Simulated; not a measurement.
Run report: CH6Si, single-point calculation

CH6Si, computed with RKS wB97X-V/def2-TZVPPD.

The geometry comes from this level: PBE0-D4/def2-TZVP.

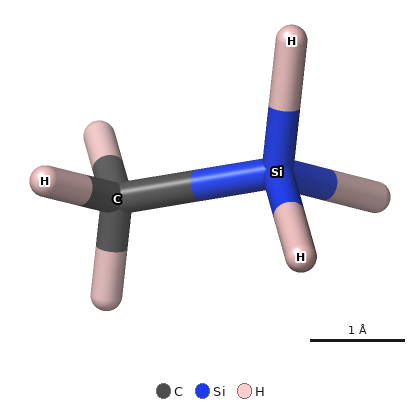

Fig. 1: The input geometry (stick view, seen at a tilt).

**Input**
```yaml
crystal:
  periodic: [false, false, false]
  atoms:
    - {symbol: C, position_ang: [0.802970, -0.214031, 0.753235]}
    - {symbol: Si, position_ang: [-0.972375, 0.375378, 0.753172]}
    - {symbol: H, position_ang: [1.466645, 0.553043, 0.348154]}
    - {symbol: H, position_ang: [0.913389, -1.114547, 0.145321]}
    - {symbol: H, position_ang: [1.133360, -0.446752, 1.768007]}
    - {symbol: H, position_ang: [-1.120516, 1.596185, 1.591012]}
    - {symbol: H, position_ang: [-1.874678, -0.674661, 1.298646]}
    - {symbol: H, position_ang: [-1.419888, 0.701607, -0.628200]}
basis:
  gaussian: {orbitals: "def2-TZVPPD.json"}
hamiltonian: {xc: {name: wB97X-V}}
```

Run as:
```bash
dft run in.yaml --threads 4 --pin off --events-out ev --progress --plain --max-ram 9574MiB
```

**The program's output**
```
Functional definition: wB97X-V
  name "wB97X-V"
  cite "Mardirossian & Head-Gordon, Phys. Chem. Chem. Phys. 16, 9904 (2014) doi:10.1039/C3CP54374A"
  cite "Becke, J. Chem. Phys. 107, 8554 (1997) doi:10.1063/1.475007"
  cite "Vydrov & Van Voorhis, J. Chem. Phys. 133, 244103 (2010) doi:10.1063/1.3521275"
  parameter omega = 0.3/bohr
  parameter cx = 0.167
  parameter cx1 = 0.603
  parameter cx2 = 1.194
  parameter css0 = 0.556
  parameter css1 = -0.257
  parameter cos0 = 1.219
  parameter cos1 = -1.850
  parameter b = 6.0
  parameter c = 0.01
  exchange = spin_sum(e_x_unif_sr(omega)*poly(b97_u_x, 1 - cx, cx1, cx2)) + cx*exact_x_sr(omega) + exact_x_lr(omega)
  correlation = spin_sum(e_c_pw_same_spin*poly(b97_u_same, css0, css1))
      + integral(e_c_pw_opposite_spin*poly(b97_u_opposite, cos0, cos1)) + vv10(b, c)
843 factors; their error is unknown
273 factors; integrals over basis functions are off by at most 1.3e-5 eV
mean field evaluation 1: about -9009.3839 eV, gradient 3.2e1 eV
mean field evaluation 2: about -9010.4857 eV, gradient 2.3e1 eV
mean field evaluation 4: about -9011.6741 eV, gradient 2.4e-1 eV
mean field evaluation 8: about -9011.6758 eV, gradient 4.8e-2 eV
mean field -9011.67581862 eV, -331.1729780011 hartree, gradient 2.6e-5 eV, S^2 0.000000; 0 other end points of the search recorded, 0 dependent functions left out
reference -9011.67581661 eV, -331.1729779272 hartree; 13, 13 occupied and 174, 174 virtual orbitals, 843 factors
Total energy: -9011.67581661 eV, -331.1729779272 hartree
```

**Summary**

- outcome: converged
- total energy: −9011.6758 eV
- SCF solution under orbital rotations: stable
- hardware: 4 threads of Intel Xeon, 31 GiB of memory available, shared host
- wall time: 3.2 s (CPU time 11 s)
- peak memory: 0.49 GiB
